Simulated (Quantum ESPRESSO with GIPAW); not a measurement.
# Reading a static ¹³C powder pattern: CH₄N₂S

CH₄N₂S (space group Pmc2₁, No. 26). GIPAW with PBEsol, as programmed for Quantum ESPRESSO, gave the shielding tensors, after the atoms had been relaxed in the given cell. A straight line, fitted to 6 measured shifts of other solids with a scatter of 0.8 ppm, turns shielding into shift; the zero is tetramethylsilane. The plot shows what the C site would give in a powder that doesn't spin, from the shielding tensor alone; couplings to other nuclei are left out, and 5.5 ppm of broadening is added.

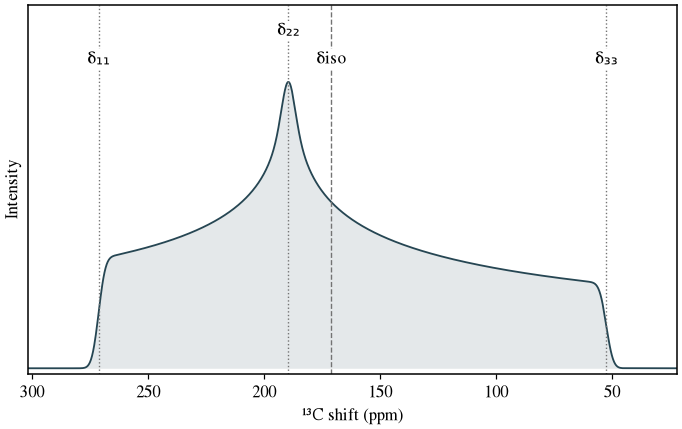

Each C atom has two N and one S at 1.34 to 1.70 Å. The pattern's two ends give δ₁₁ = 271.2 ppm and δ₃₃ = 52.3 ppm, its peak δ₂₂ = 189.4 ppm. The span is 218.9 ppm. Fast spinning at the magic angle would gather all this into one line at the mean, 171.0 ppm. The most shielded direction (δ₃₃) stands at right angles to the plane of the three N and S neighbours. The structure is taken as given: this run doesn't tell whether it is the form that the compound takes at room conditions.

Values given without a source come from calculations.

Wall times in the study that this comes from, which may hold more runs than are used here (PBEsol, H4CSN2, 16 atoms, k-mesh 3×4×3, cutoff 55 Ry), all on 4 MPI ranks of Arm Neoverse V1, shared host:

| program | run | wall time |
| --- | --- | --- |
| Quantum ESPRESSO's pw.x | SCF | 51 s |
| Quantum ESPRESSO's gipaw.x | NMR shieldings | 12 min |

Each time is that of one step. Some steps read the files of earlier runs, which need not all be listed here.

[This study's Quantum ESPRESSO runs used a patched development version (8.0dev).]
